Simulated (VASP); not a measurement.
# Mg3Si4H2O12 (Talc) with PBEsol: from relaxation to properties, part 2 of 7

Aim: relax Mg3Si4H2O12 (Talc), then compute properties on the relaxed cell. The start is a cell from a database of measured crystal structures.

VASP 6.6.1; PBEsol; plane waves and PAW (Mg, Si, H, O).

So far: The structure; Full relaxation (PBEsol).

## Step 2: Full relaxation (PBEsol) (continued)

Parts of OUTCAR (step 2):

```text
ion  position               nearest neighbor table
   1  0.000  0.000  0.000-  12 2.05  13 2.05  14 2.08  15 2.08  10 2.08  11 2.08   2 3.05   3 3.05
                             3 3.06   2 3.06   3 3.06   2 3.06   4 3.24   5 3.24   6 3.25   7 3.25
   2  0.333  0.333  1.000-  13 2.05  12 2.06  10 2.08  15 2.08  14 2.08  11 2.08   1 3.05   3 3.05
                             3 3.06   1 3.06   1 3.06   3 3.06   6 3.24   5 3.24   4 3.24   7 3.24
   3  0.667  0.667  0.000-  12 2.05  13 2.06  11 2.08  14 2.08  15 2.08  10 2.08   1 3.05   2 3.05
                             2 3.06   1 3.06   1 3.06   2 3.06   7 3.24   4 3.24   5 3.24   6 3.24
   4  0.257  0.995  0.291-  14 1.62  18 1.62  16 1.62  20 1.62   6 3.05   6 3.06   6 3.06   1 3.24
                             3 3.24   2 3.24
   5  0.743  0.005  0.709-  15 1.62  19 1.62  17 1.62  21 1.62   7 3.05   7 3.06   7 3.06   1 3.24
                             2 3.24   3 3.24
   6  0.590  0.328  0.291-  20 1.62  10 1.62  18 1.62  16 1.62   4 3.05   4 3.06   4 3.06   2 3.24
                             3 3.24   1 3.25
   7  0.410  0.672  0.709-  21 1.62  11 1.62  19 1.62  17 1.62   5 3.05   5 3.06   5 3.06   3 3.24
                             2 3.24   1 3.25
   8  0.950  0.662  0.203-  12 0.85
   9  0.050  0.338  0.797-  13 0.85
  10  0.635  0.331  0.118-   6 1.62   2 2.08   3 2.08   1 2.08
  11  0.365  0.669  0.882-   7 1.62   3 2.08   2 2.08   1 2.08
  12  0.970  0.665  0.113-   8 0.85   1 2.05   3 2.05   2 2.06
  13  0.030  0.335  0.887-   9 0.85   1 2.05   2 2.05   3 2.06
  14  0.303  0.998  0.118-   4 1.62   3 2.08   2 2.08   1 2.08
  15  0.697  0.002  0.882-   5 1.62   2 2.08   3 2.08   1 2.08
  16  0.909  0.143  0.348-   4 1.62   6 1.62
  17  0.091  0.857  0.652-   5 1.62   7 1.62
  18  0.391  0.178  0.349-   6 1.62   4 1.62
  19  0.609  0.822  0.651-   7 1.62   5 1.62
  20  0.427  0.660  0.348-   6 1.62   4 1.62
  21  0.573  0.340  0.652-   7 1.62   5 1.62

  LATTYP: Found a triclinic cell.
 ALAT       =    15.2196370289
 B/A-ratio  =     0.3475772773
 C/A-ratio  =     1.2678180248
 COS(alpha) =     0.0105267721
 COS(beta)  =     0.6051076822
 COS(gamma) =     0.7889585725

 Subroutine GETGRP returns: Found  2 space group operations
 (whereof  2 operations were pure point group operations)

The static configuration has the point symmetry S_2 .

 Found     20 irreducible k-points:

   k-points           NKPTS =     20   k-points in BZ     NKDIM =     20   number of bands    NBANDS=     69

   dimension x,y,z NGX =    40 NGY =   40 NGZ =   70
   dimension x,y,z NGXF=    80 NGYF=   80 NGZF=  140

   ENCUT  =  520.0 eV  38.22 Ry    6.18 a.u.   9.84  9.84 17.59*2*pi/ulx,y,z

   NELECT =      96.0000    total number of electrons

 k-points in reciprocal lattice and weights: Automatic mesh
   0.00000000  0.00000000  0.00000000       0.031
   0.25000000  0.00000000 -0.00000000       0.062
   0.50000000  0.00000000 -0.00000000       0.031
   0.00000000  0.25000000  0.00000000       0.062
   0.25000000  0.25000000  0.00000000       0.062
   0.50000000  0.25000000 -0.00000000       0.062
  -0.25000000  0.25000000  0.00000000       0.062
   0.00000000  0.50000000  0.00000000       0.031
   0.25000000  0.50000000 -0.00000000       0.062
[...]
0.25000000  0.50000000  0.50000000       0.062
   0.50000000  0.50000000  0.50000000       0.031

 average (electrostatic) potential at core
       1 -36.0032       2 -35.9993       3 -35.9993       4 -86.1970       5 -86.1970
       6 -86.1980       7 -86.1980       8 -35.9051       9 -35.9051      10 -71.6784
      11 -71.6784      12 -71.7229      13 -71.7229      14 -71.6790      15 -71.6790
      16 -72.3930      17 -72.3930      18 -72.3846      19 -72.3846      20 -72.3988
      21 -72.3988

 E-fermi :   1.2863

 k-point     1 :       0.0000    0.0000    0.0000
  band No.  band energies     occupation
    ...
     44       0.6027      2.00000
     45       1.0417      2.00000
     46       1.0480      2.00000
     47       1.0534      2.00000
     48       1.0697      2.00000
     49       6.2946      0.00000
     50       7.7449      0.00000
     51       9.2113      0.00000
     52       9.3151      0.00000
     53       9.9248      0.00000
    ...

 k-point     2 :       0.2500    0.0000   -0.0000
  band No.  band energies     occupation
    ...
     44       0.6323      2.00000
     45       0.6736      2.00000
     46       0.7098      2.00000
     47       0.7630      2.00000
     48       1.0115      2.00000
     49       7.1305      0.00000
     50       8.2763      0.00000
     51       9.5256      0.00000
     52       9.6238      0.00000
     53      10.1955      0.00000
    ...

 k-point     3 :       0.5000    0.0000   -0.0000
  band No.  band energies     occupation
    ...
     44       0.4062      2.00000
     45       0.5521      2.00000
     46       0.5856      2.00000
     47       0.6848      2.00000
     48       0.9271      2.00000
     49       8.5417      0.00000
     50       8.7789      0.00000
     51       9.0216      0.00000
     52       9.4643      0.00000
     53      10.2590      0.00000
    ...

  Total       -0.0166688     -0.0269477     -0.0056917      0.0109740     -0.0141733      0.0036300
  in kB       -0.1150928     -0.1860656     -0.0392994      0.0757720     -0.0978618      0.0250640
  external PRESSURE =      -0.1134859 kB  Pullay stress =       0.0000000 kB

  energy-cutoff  :      520.00
  volume of cell :      232.04
      direct lattice vectors                 reciprocal lattice vectors
     5.306483995  0.001032588 -0.000265904     0.188468429 -0.108478149 -0.027503484
     2.646914692  4.599035947 -0.001274590    -0.000042403  0.217460796 -0.001739558
     1.431615489  0.076346079  9.509065716     0.000005264  0.000026115  0.105161800

 POSITION                                       TOTAL-FORCE (eV/Angst)
 -----------------------------------------------------------------------------------
      0.00000      0.00000      0.00000        -0.000000      0.000000     -0.000000
      2.64901      1.53481      0.00023         0.000250      0.000988      0.000212
      6.73600      3.14160      9.50729        -0.000250     -0.000988     -0.000212
      4.41677      4.59775      2.72291         0.004343     -0.000947     -0.004088
      4.96824      0.07866      6.78461        -0.004343      0.000947      0.004088
      4.41979      1.53304      2.72438        -0.006790      0.002628     -0.000990
      4.96523      3.14337      6.78314         0.006790     -0.002628      0.000990
      7.07092      3.07664      2.01800         0.004932     -0.000221      0.000572
      2.31410      1.59977      7.48952        -0.004932      0.000221     -0.000572
      4.41743      1.53355      1.09193        -0.002367      0.000173      0.002255
      4.96758      3.14286      8.41559         0.002367     -0.000173     -0.002255
      7.07206      3.06862      1.04481        -0.000352     -0.000244     -0.002394
      2.31295      1.60779      8.46271         0.000352      0.000244      0.002394
      4.41802      4.59653      1.09073         0.001189     -0.001338      0.002517
      4.96699      0.07989      8.41679        -0.001189      0.001338     -0.002517
      5.68780      0.66172      3.27547        -0.000313      0.001032     -0.001211
      3.69722      4.01470      6.23206         0.000313     -0.001032      0.001211
      3.03486      0.86920      3.28392         0.000248      0.000677     -0.007906
      6.35015      3.80721      6.22360        -0.000248     -0.000677      0.007906
      4.53961      3.06566      3.28072        -0.002793      0.000868     -0.008919
      4.84541      1.61075      6.22680         0.002793     -0.000868      0.008919
 -----------------------------------------------------------------------------------
    total drift:                                0.000000      0.000000      0.000000

  FREE ENERGIE OF THE ION-ELECTRON SYSTEM (eV)
  ---------------------------------------------------
  free  energy   TOTEN  =      -152.5966612614 eV

  energy  without entropy=     -152.5966612614  energy(sigma->0) =     -152.59666126

 reached required accuracy - stopping structural energy minimisation

 total charge
# of ion       s       p       d       tot
------------------------------------------
    1        0.143   0.175   0.077   0.395
    2        0.143   0.175   0.078   0.396
    3        0.143   0.175   0.078   0.396
    4        0.650   0.988   0.000   1.638
    5        0.650   0.988   0.000   1.638
    6        0.650   0.988   0.000   1.638
    7        0.650   0.988   0.000   1.638
    8        0.611   0.122   0.000   0.733
    9        0.611   0.122   0.000   0.733
   10        1.547   3.615   0.000   5.162
   11        1.547   3.615   0.000   5.162
   12        1.544   3.620   0.000   5.164
   13        1.544   3.620   0.000   5.164
   14        1.547   3.616   0.000   5.162
   15        1.547   3.616   0.000   5.162
   16        1.546   3.658   0.000   5.204
   17        1.546   3.658   0.000   5.204
   18        1.546   3.657   0.000   5.203
   19        1.546   3.657   0.000   5.203
   20        1.546   3.657   0.000   5.203
   21        1.546   3.657   0.000   5.203
--------------------------------------------------
tot         22.801  48.369   0.233  71.403

[... 3 further parts left out ...]
```

CONTCAR:

```
Mg3Si4H2O12
   1.00000000000000
     5.3064839952774614    0.0010325877755657   -0.0002659037897836
     2.6469146921854447    4.5990359471848876   -0.0012745897116581
     1.4316154894599684    0.0763460792083017    9.5090657160240504
  Mg              Si              H               O
     3     4     2    12
Direct
     0.0000000000000000    0.0000000000000000    0.0000000000000000
     0.3327552629337507    0.3336483734756737    0.0000784433235840
     0.6672447370662491    0.6663516265243261    0.9999215566764164
     0.2587767863968019    0.9949074564814930    0.2864896942895890
     0.7412232136031979    0.0050925435185069    0.7135103057104111
     0.5917590999068203    0.3284500277154053    0.2865641774841613
     0.4082409000931794    0.6715499722845949    0.7134358225158385
     0.9433944591022556    0.6652383397757317    0.2123341175737020
     0.0566055408977444    0.3347616602242686    0.7876658824262975
     0.6361581501047485    0.3314004488679357    0.1148928441802993
     0.3638418498952516    0.6685995511320646    0.8851071558197003
     0.9712460305008868    0.6651873711395586    0.1099916312661221
     0.0287539694991131    0.3348126288604412    0.8900083687338777
     0.3040360137825712    0.9974795086109237    0.1148465573955866
     0.6959639862174289    0.0025204913890765    0.8851534426044133
     0.9101017046993275    0.1379583435067919    0.3445013154360703
     0.0898982953006727    0.8620416564932084    0.6554986845639300
     0.3873669884072641    0.1831762006229465    0.3453819709888666
     0.6126330115927356    0.8168237993770534    0.6546180290111329
     0.4327834379597595    0.6607620031072871    0.3451108650645122
     0.5672165620402401    0.3392379968927126    0.6548891349354875
```

The gap is read on the k-mesh alone, so it is an upper bound where the band edges lie off the mesh. The bonds form layers, held to each other by dispersion, which PBEsol lacks, so the spacing between them is unreliable. The PAW data sets were made with PBE, which is usual practice but a small mismatch for other functionals. The run keeps the 2 symmetry operations of its start, so it cannot find a distortion of lower symmetry.

Relaxation path (22 of 54):

```
step  energy less that of the first step (eV)  largest force (eV/Å)  pressure (GPa)  volume (Å³)
   1                                   0.0000               10.2693            6.56       226.89
   4                                   1.8634                7.1692           -2.87       232.90
   6                                  -1.1024                0.8983            1.84       228.39
   9                                  -1.1185                0.6037           -1.29       232.23
  11                                  -1.1370                0.3270           -0.72       231.36
  14                                  -1.1481                0.1985            0.05       230.63
  16                                  -1.1498                0.0958           -0.03       230.61
  19                                  -1.1542                0.0652            0.00       230.43
  21                                  -1.1544                0.0360           -0.01       230.41
  24                                  -1.1547                0.0324            0.07       230.38
  26                                  -1.1549                0.0700            0.06       230.48
  29                                  -1.1551                0.0375            0.01       230.62
  31                                  -1.1554                0.0598           -0.11       230.84
  34                                  -1.1559                0.0272            0.01       230.93
  36                                  -1.1562                0.0317            0.11       231.00
  39                                  -1.1565                0.0394            0.17       231.26
  41                                  -1.1568                0.0354            0.01       231.61
  44                                  -1.1570                0.0338           -0.10       231.86
  46                                  -1.1572                0.0234           -0.05       231.89
  49                                  -1.1573                0.0151            0.06       231.85
  51                                  -1.1574                0.0194            0.01       231.95
  54                                  -1.1575                0.0094           -0.01       232.04
```

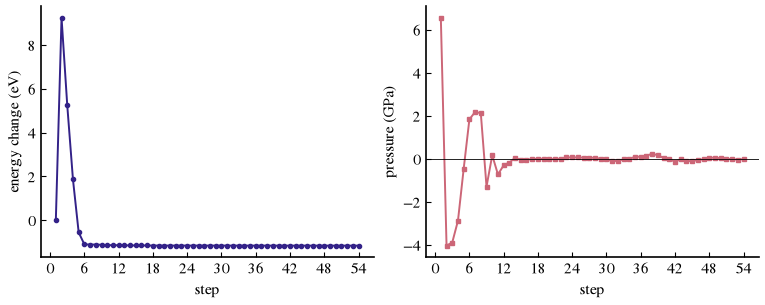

Energy and pressure along the relaxation.

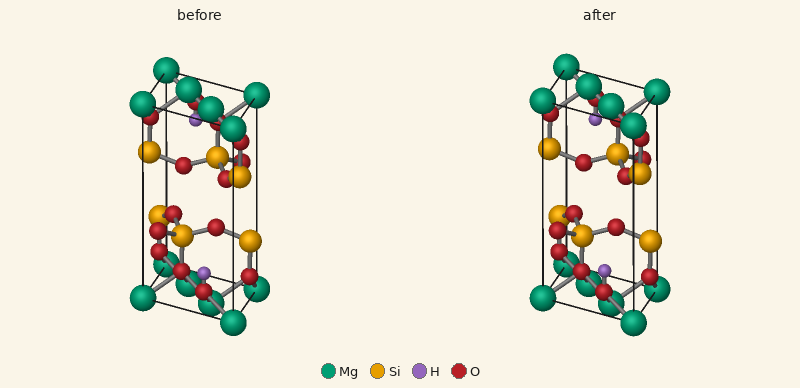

Before and after, at one scale.

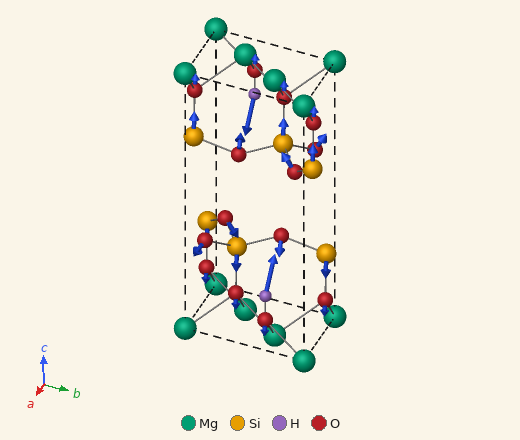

Displacements in the relaxation, exaggerated, measured against the changing cell; the longest in the cell stands for 0.09 Å. Some periodic images of atoms are drawn too.

| cell as run | before | after | change |
| --- | --- | --- | --- |
| a (Å) | 5.290 | 5.306 | +0.3 % |
| b (Å) | 5.291 | 5.306 | +0.3 % |
| c (Å) | 9.460 | 9.617 | +1.7 % |
| α (°) | 85.27 | 85.36 | +0.1 % |
| β (°) | 81.32 | 81.44 | +0.1 % |
| γ (°) | 60.10 | 60.07 | -0.0 % |
| volume (Å³/atom) | 10.80 | 11.05 | +2.3 % |

The atoms that moved most (Å, as changes of fractional coordinates times the final cell):

```
atom      dx      dy      dz  length
  H9   0.013  -0.016  -0.089   0.091
  H8  -0.013   0.016   0.089   0.091
 O19   0.010  -0.023   0.038   0.046
 O18  -0.010   0.023  -0.038   0.046
 Si7  -0.004  -0.001   0.043   0.043
 Si6   0.004   0.001  -0.043   0.043
 Si5  -0.002   0.000   0.042   0.042
 Si4   0.002   0.000  -0.042   0.042
```

The relaxed structure:

```xyz
21
Lattice="5.3065 0.0010 -0.0003 2.6469 4.5990 -0.0013 1.4316 0.0763 9.5091" Properties=species:S:1:pos:R:3 pbc="T T T"
Mg    0.0000    0.0000    0.0000
Mg    4.0806    1.6112    9.5093
Mg    5.3044    3.0653   -0.0018
Si    4.4168    4.5978    2.7229
Si    4.9682    0.0787    6.7846
Si    4.4198    1.5330    2.7244
Si    4.9652    3.1434    6.7831
H     7.0709    3.0766    2.0180
H     2.3141    1.5998    7.4895
O     4.4174    1.5336    1.0919
O     4.9676    3.1429    8.4156
O     7.0721    3.0686    1.0448
O     2.3130    1.6078    8.4627
O     4.4180    4.5965    1.0907
O     4.9670    0.0799    8.4168
O     5.6878    0.6617    3.2755
O     3.6972    4.0147    6.2321
O     3.0349    0.8692    3.2839
O     6.3502    3.8072    6.2236
O     4.5396    3.0657    3.2807
O     4.8454    1.6108    6.2268
```

A gap read on the k-mesh alone can miss the band edges.

This step gave:

```
electrons                       : 96
bands                           : 69
irreducible k-points            : 20
symmetry operations             : 2
free energy (TOTEN)             : -152.5967 eV
Fermi energy                    : 1.286 eV
pressure                        : -0.01135 GPa
metallic                        : no
valence top at k                : 0, 0, 0
conduction bottom at k          : 0, 0, 0
least direct gap at k           : 0, 0, 0
SCF cycles over all ionic steps : 334
gap on the k-mesh               : 5.225 eV
least direct gap on the k-mesh  : 5.225 eV
```

It ends with a largest force of 0.009 eV/Å and a pressure of -0.01 GPa. The volume lies +2.3 % from that of the database's start.

Wall times in the study that this comes from, which may hold more runs than are used here (VASP, PBEsol, Mg3Si4H2O12, 21 atoms, cutoff 520 eV), all on 8 MPI ranks of Intel Xeon Platinum 8259CL at 2.50GHz (Skylake/Cascade Lake), shared host:

| run | k-mesh | runs | wall time |
| --- | --- | --- | --- |
| cell relaxation | 4×4×2 | 2 | 2.2 to 22 min each |
| SCF | 4×4×2 | 1 | 96 s |
| SCF and bands | 4×4×2 | 1 | 4.2 min |
| SCF and DOS | 6×6×3 | 1 | 3.6 min |
| dielectric response | 7×7×4 | 1 | 49 min |
| SCF and optical response | 6×6×3 | 1 | 10 min |

(Part 2 of 7 ends here.)

[Lines on the potential files, build, host, timing and source positions are cut from VASP's logs without a mark.]

[Logs are printed without paths, hosts, clocks, repeated set-up lines and the standing remarks that a program may print on its own settings, such as how far it seeks lower states.]

[Hosts, paths, dates, database ids (printed as entryN), source tags and the programs' standing remarks are cut or masked in the printed files.]

[A measured line is paired with the nearest computed mode of its activity, which favours agreement.]

[In band tables of VASP the shares of atoms and orbitals are scaled to a sum of 1 inside the atoms' spheres.]
